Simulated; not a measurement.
# SiH4O (singlet): one geometry, many settings at distance O1–H3 along a hydrogen transfer = 0.892 Å

Aim: run SiH4O (singlet) at one geometry under a spread of methods and options, and see what each costs and gives.

Method: the settings change from run to run; program: unnamed code, Gaussian basis.

6 further runs of the same task are left out: 2 for a mislabelled method, 4 that didn't finish.

**1. The system**

The geometry derives from fragments relaxed apart (PBE0/def2-TZVP) and kept rigid, so it is no stationary point. A hydrogen atom is moved between rigid fragments.

6 atoms, charge 0, spin multiplicity 1.

Atoms are counted from 1 here; the program's logs count them from 0.

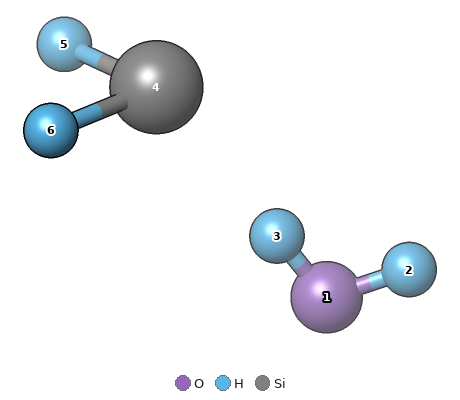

The geometry (oxygen purple, hydrogen blue, silicon grey); atoms are numbered from 1 in the order of the file.

**2. CCSDT(Q) on RHF/STO-3G**

The input, in.yaml:

```yaml
crystal:
  periodic: [false, false, false]
  atoms:
    - {symbol: O, position_ang: [-1.952795, 0.017219, 0.000000]}
    - {symbol: H, position_ang: [-2.202105, 0.943795, 0.000000]}
    - {symbol: H, position_ang: [-1.060795, 0.017219, 0.000000]}
    - {symbol: Si, position_ang: [1.106205, 0.017219, 0.000000]}
    - {symbol: H, position_ang: [1.718385, -0.857065, 1.090012]}
    - {symbol: H, position_ang: [1.718385, -0.857065, -1.090012]}
basis:
  gaussian: {orbitals: STO-3G}
magnetization: {spin_polarized: false}
correlation: {method: ccsdt_q, electrons: all}
```

The run is started by

```bash
$ dft run in.yaml --threads 1 --pin off --events-out ev --progress --plain --max-ram 2393MiB
```

The program printed:

```text
Functional definition: HF
  name "HF"
  cite "Fock, Z. Phys. 61, 126 (1930) doi:10.1007/BF01340294"
  parent pbe
  exchange = exact_x
  correlation = 0
287 factors; integrals over basis functions are off by at most 4.6e-8 eV
mean field evaluation 1: about -9838.4887 eV, gradient 2.0e1 eV
mean field evaluation 2: about -9838.5248 eV, gradient 2.0e1 eV
mean field evaluation 4: about -9839.9280 eV, gradient 5.4e-1 eV
mean field evaluation 8: about -9839.9285 eV, gradient 2.9e-6 eV
mean field evaluation 16: about -9839.9283 eV, gradient 1.7e-1 eV
mean field -9839.92849949 eV, -361.6107026131 hartree, gradient 3.0e-6 eV, S^2 0.000000; 0 other end points of the search recorded, 0 dependent functions left out; unrestricted orbitals would lower it
reference -9839.92849949 eV, -361.6107026131 hartree; 13, 13 occupied and 5, 5 virtual orbitals, 287 factors
second order -1.93278273 eV of doubles, -0.00000000 eV of singles
cycle   1  -2.47507141 eV  change   -5.4e-1 eV  update   6.5e-2
cycle   2  -2.80069376 eV  change   -3.3e-1 eV  update   2.9e-2
cycle   3  -2.80957472 eV  change   -8.9e-3 eV  update   7.5e-3
cycle   4  -2.81002387 eV  change   -4.5e-4 eV  update   4.4e-3
cycle   5  -2.81045479 eV  change   -4.3e-4 eV  update   1.8e-3
cycle   6  -2.81030538 eV  change    1.5e-4 eV  update   9.3e-4
cycle   7  -2.81006634 eV  change    2.4e-4 eV  update   4.1e-4
cycle   8  -2.81008930 eV  change   -2.3e-5 eV  update   1.7e-4
cycle   9  -2.81015540 eV  change   -6.6e-5 eV  update   6.5e-5
cycle  10  -2.81015613 eV  change   -7.3e-7 eV  update   3.6e-5
cycle  11  -2.81015939 eV  change   -3.3e-6 eV  update   3.2e-5
cycle  12  -2.81016051 eV  change   -1.1e-6 eV  update   3.4e-5
cycle  13  -2.81015460 eV  change    5.9e-6 eV  update   1.1e-5
cycle  14  -2.81015496 eV  change   -3.6e-7 eV  update   4.4e-6
cycle  15  -2.81015575 eV  change   -7.9e-7 eV  update   1.5e-6
perturbative correction -0.00139147 eV, -0.0000511354 hartree
Total energy: -9842.74004670 eV, -361.7140250675 hartree
```

It took 0.87 s on 1 thread of Arm Neoverse V2, shared host.

From the report: correlation -2.8115 eV; T1 0.005; largest double amplitude 0.11.

**3. BCCD on RHF/cc-pVDZ**

Edit in.yaml of step 2 so:

```diff
@@ -10,4 +10,4 @@
 basis:
-  gaussian: {orbitals: STO-3G}
+  gaussian: {orbitals: cc-pVDZ}
 magnetization: {spin_polarized: false}
-correlation: {method: ccsdt_q, electrons: all}
+correlation: {method: bccd, electrons: valence}
```

Launched as before.

The program printed:

```text
Functional definition: HF
  name "HF"
  cite "Fock, Z. Phys. 61, 126 (1930) doi:10.1007/BF01340294"
  parent pbe
  exchange = exact_x
  correlation = 0
486 factors; integrals over basis functions are off by at most 1.5e-3 eV
mean field evaluation 1: about -9957.9201 eV, gradient 3.3e1 eV
mean field evaluation 2: about -9957.9219 eV, gradient 3.3e1 eV
mean field evaluation 4: about -9960.1511 eV, gradient 2.1e0 eV
mean field evaluation 8: about -9960.1820 eV, gradient 4.1e-3 eV
mean field evaluation 16: about -9960.1765 eV, gradient 4.9e-1 eV
mean field -9960.18195858 eV, -366.0299357239 hartree, gradient 4.7e-6 eV, S^2 0.000000; 0 other end points of the search recorded, 0 dependent functions left out; unrestricted orbitals would lower it
6 core orbitals not correlated: weight in the atoms' cores, before any rotation towards them, 1.000 or more for the frozen orbitals, at most 0.000 for the correlated occupied ones
reference -9960.18195858 eV, -366.0299357239 hartree; 7, 7 occupied and 39, 39 virtual orbitals, 486 factors
second order -7.97295142 eV of doubles, -0.00000000 eV of singles
cycle   1  -8.62661342 eV  change   -6.5e-1 eV  update   7.2e-2
cycle   2  -8.93073075 eV  change   -3.0e-1 eV  update   2.8e-2
cycle   3  -8.96530091 eV  change   -3.5e-2 eV  update   1.2e-2
cycle   4  -8.96054957 eV  change    4.8e-3 eV  update   5.0e-3
cycle   5  -8.96077781 eV  change   -2.3e-4 eV  update   1.8e-3
cycle   6  -8.96093166 eV  change   -1.5e-4 eV  update   7.5e-4
cycle   7  -8.96066552 eV  change    2.7e-4 eV  update   3.2e-4
cycle   8  -8.96065388 eV  change    1.2e-5 eV  update   1.2e-4
cycle   9  -8.96072839 eV  change   -7.5e-5 eV  update   4.6e-5
cycle  10  -8.96073483 eV  change   -6.4e-6 eV  update   1.7e-5
Total energy: -9969.14269341 eV, -366.3592366550 hartree
```

Wall time 0.63 s (1 thread of Arm Neoverse V2, shared host).

From the report: correlation -8.9607 eV; largest double amplitude 0.10.

**4. BCCD(T) on UHF/cc-pVDZ**

Edit in.yaml of step 3 so:

```diff
@@ -11,3 +11,4 @@
   gaussian: {orbitals: cc-pVDZ}
-magnetization: {spin_polarized: false}
-correlation: {method: bccd, electrons: valence}
+magnetization: {spin_polarized: true, initial_magnetization: 0}
+correlation: {method: bccd_t, electrons: outside_noble_gas}
+scf: {lower_state_search: light}
```

The command is unchanged.

The program printed:

```text
Functional definition: HF
  name "HF"
  cite "Fock, Z. Phys. 61, 126 (1930) doi:10.1007/BF01340294"
  parent pbe
  exchange = exact_x
  correlation = 0
486 factors; integrals over basis functions are off by at most 1.5e-3 eV
mean field evaluation 1: about -9957.8932 eV, gradient 2.3e1 eV
mean field evaluation 2: about -9957.9215 eV, gradient 2.3e1 eV
mean field evaluation 4: about -9960.1485 eV, gradient 1.5e0 eV
mean field evaluation 8: about -9960.1816 eV, gradient 8.0e-2 eV
mean field evaluation 16: about -9960.2318 eV, gradient 4.2e-1 eV
mean field evaluation 32: about -9960.1763 eV, gradient 4.0e-1 eV
mean field evaluation 64: about -9958.5022 eV, gradient 3.0e0 eV
mean field evaluation 96: about -9959.1677 eV, gradient 2.1e0 eV
mean field evaluation 128: about -9958.6455 eV, gradient 1.6e-1 eV
mean field -9960.25494430 eV, -366.0326178999 hartree, gradient 2.9e-6 eV, S^2 0.345879; 5 other end points of the search recorded, 0 dependent functions left out
determinant -9960.25494430 eV, -366.0326178999 hartree, with singles and doubles -9969.10413554 eV, -366.3578196797 hartree
determinant -9958.64567858 eV, -365.9734784755 hartree, with singles and doubles -9967.41298957 eV, -366.2956712117 hartree
6 core orbitals not correlated: weight in the atoms' cores, before any rotation towards them, 1.000 or more for the frozen orbitals, at most 0.000 for the correlated occupied ones
reference -9960.25494430 eV, -366.0326178999 hartree; 7, 7 occupied and 39, 39 virtual orbitals, 486 factors
second order -7.75818859 eV of doubles, -0.00000000 eV of singles
cycle   1  -8.90930046 eV  change   -6.0e-2 eV  update   2.8e-2
cycle   2  -8.88655579 eV  change    2.3e-2 eV  update   1.6e-2
cycle   3  -8.87822313 eV  change    8.3e-3 eV  update   1.2e-2
cycle   4  -8.87876285 eV  change   -5.4e-4 eV  update   9.2e-3
cycle   5  -8.88748239 eV  change   -8.7e-3 eV  update   6.7e-3
cycle   6  -8.88966152 eV  change   -2.2e-3 eV  update   4.0e-3
cycle   7  -8.88734962 eV  change    2.3e-3 eV  update   1.6e-3
cycle   8  -8.88711347 eV  change    2.4e-4 eV  update   6.0e-4
cycle   9  -8.88731922 eV  change   -2.1e-4 eV  update   2.4e-4
cycle  10  -8.88738533 eV  change   -6.6e-5 eV  update   9.9e-5
cycle  11  -8.88743969 eV  change   -5.4e-5 eV  update   3.8e-5
cycle  12  -8.88741577 eV  change    2.4e-5 eV  update   1.6e-5
cycle  13  -8.88740792 eV  change    7.8e-6 eV  update   7.0e-6
perturbative correction -0.17028779 eV, -0.0062579610 hartree
Total energy: -9969.31264002 eV, -366.3654820778 hartree
```

Wall time 3.6 s (1 thread of Arm Neoverse V2, shared host).

From the report: ⟨S²⟩ of the determinant 0.346 (pure singlet: 0.00); correlation -9.0577 eV; largest double amplitude 0.10.

**5. BCCD(T) on UHF/cc-pVDZ**

Edit in.yaml of step 4 so:

```diff
@@ -13,2 +13,2 @@
 correlation: {method: bccd_t, electrons: outside_noble_gas}
-scf: {lower_state_search: light}
+output: {forces: true}
```

Same command.

The program printed:

```text
Functional definition: HF
  name "HF"
  cite "Fock, Z. Phys. 61, 126 (1930) doi:10.1007/BF01340294"
  parent pbe
  exchange = exact_x
  correlation = 0
486 factors; integrals over basis functions are off by at most 1.5e-3 eV
mean field evaluation 1: about -9957.8932 eV, gradient 2.3e1 eV
mean field evaluation 2: about -9957.9215 eV, gradient 2.3e1 eV
mean field evaluation 4: about -9960.1485 eV, gradient 1.5e0 eV
mean field evaluation 8: about -9960.1816 eV, gradient 8.0e-2 eV
mean field evaluation 16: about -9960.2318 eV, gradient 4.2e-1 eV
mean field evaluation 32: about -9960.1763 eV, gradient 4.0e-1 eV
mean field evaluation 64: about -9958.5022 eV, gradient 3.0e0 eV
mean field evaluation 96: about -9959.1677 eV, gradient 2.1e0 eV
mean field evaluation 128: about -9958.6455 eV, gradient 1.6e-1 eV
mean field -9960.25494430 eV, -366.0326178999 hartree, gradient 2.9e-6 eV, S^2 0.345879; 5 other end points of the search recorded, 0 dependent functions left out
determinant -9960.25494430 eV, -366.0326178999 hartree, with singles and doubles -9969.10413554 eV, -366.3578196797 hartree
determinant -9958.64567858 eV, -365.9734784755 hartree, with singles and doubles -9967.41298957 eV, -366.2956712117 hartree
6 core orbitals not correlated: weight in the atoms' cores, before any rotation towards them, 1.000 or more for the frozen orbitals, at most 0.000 for the correlated occupied ones
reference -9960.25494430 eV, -366.0326178999 hartree; 7, 7 occupied and 39, 39 virtual orbitals, 486 factors
second order -7.75818859 eV of doubles, -0.00000000 eV of singles
cycle   1  -8.90930044 eV  change   -6.0e-2 eV  update   2.8e-2
cycle   2  -8.88655581 eV  change    2.3e-2 eV  update   1.6e-2
cycle   3  -8.87822318 eV  change    8.3e-3 eV  update   1.2e-2
cycle   4  -8.87876272 eV  change   -5.4e-4 eV  update   9.2e-3
cycle   5  -8.88748244 eV  change   -8.7e-3 eV  update   6.7e-3
cycle   6  -8.88966150 eV  change   -2.2e-3 eV  update   4.0e-3
cycle   7  -8.88734956 eV  change    2.3e-3 eV  update   1.6e-3
cycle   8  -8.88711329 eV  change    2.4e-4 eV  update   6.0e-4
cycle   9  -8.88731922 eV  change   -2.1e-4 eV  update   2.4e-4
cycle  10  -8.88738526 eV  change   -6.6e-5 eV  update   9.9e-5
cycle  11  -8.88743961 eV  change   -5.4e-5 eV  update   3.8e-5
cycle  12  -8.88741591 eV  change    2.4e-5 eV  update   1.6e-5
cycle  13  -8.88740800 eV  change    7.9e-6 eV  update   7.0e-6
cycle  14  -8.88741047 eV  change   -2.5e-6 eV  update   3.1e-6
cycle  15  -8.88741079 eV  change   -3.2e-7 eV  update   1.8e-6
cycle  16  -8.88741186 eV  change   -1.1e-6 eV  update   1.3e-6
cycle  17  -8.88741229 eV  change   -4.3e-7 eV  update   8.5e-7
cycle  18  -8.88741197 eV  change    3.3e-7 eV  update   4.1e-7
perturbative correction -0.17028792 eV, -0.0062579655 hartree
the calculation of the forces begins
Total energy: -9969.31264419 eV, -366.3654822311 hartree
Atom 0 at    -1.952795     0.017219     0.000000 Å, force    -5.466724    -0.681342     0.000000 eV/Å
Atom 1 at    -2.202105     0.943795     0.000000 Å, force     0.163712     0.316986    -0.000000 eV/Å
Atom 2 at    -1.060795     0.017219     0.000000 Å, force     4.546640     0.425421    -0.000000 eV/Å
Atom 3 at     1.106205     0.017219     0.000000 Å, force     0.752972    -0.118354     0.000000 eV/Å
Atom 4 at     1.718385    -0.857065     1.090012 Å, force     0.001701     0.028644     0.123044 eV/Å
Atom 5 at     1.718385    -0.857065    -1.090012 Å, force     0.001701     0.028644    -0.123044 eV/Å
Dipole moment:     0.269304     0.306996     0.000000 e Å
```

It took 10 s on 1 thread of Arm Neoverse V2, shared host; peak memory 0.26 GiB.

From the report: ⟨S²⟩ of the determinant 0.346 (pure singlet: 0.00); correlation -9.0577 eV; largest double amplitude 0.10.

**6. All runs side by side**

Where basis and cores are those of an earlier RCCSDT(Q)/cc-pVDZ run (-9969.3505 eV), and the state is the same kind, the miss against it is given.

```tsv
level	correlated	functions	energy (eV)	from RCCSDT(Q) (meV)	time
CCSDT(Q) on RHF/STO-3G	all	18	-9842.7400		0.87 s
BCCD on RHF/cc-pVDZ	valence	52	-9969.1427	207.8	0.63 s
BCCD(T) on UHF/cc-pVDZ	outside noble gas	52	-9969.3126	37.9	3.6 s
BCCD(T) on UHF/cc-pVDZ	outside noble gas	52	-9969.3126	37.9	10 s
```

**7. Outcome**

| quantity | value |
| --- | --- |
| runs | 4 |
| quickest | BCCD on RHF/cc-pVDZ, 0.63 s |
| slowest | BCCD(T) on UHF/cc-pVDZ, 10 s |

In words: Total energies in different bases, with other cores or another treatment of relativity can't be set against each other. BCCD(T) on UHF/cc-pVDZ took 17 times as long as BCCD on RHF/cc-pVDZ; the jobs differ in more than the method. Among the correlated runs with a miss given, it spans +38 to +208 meV.
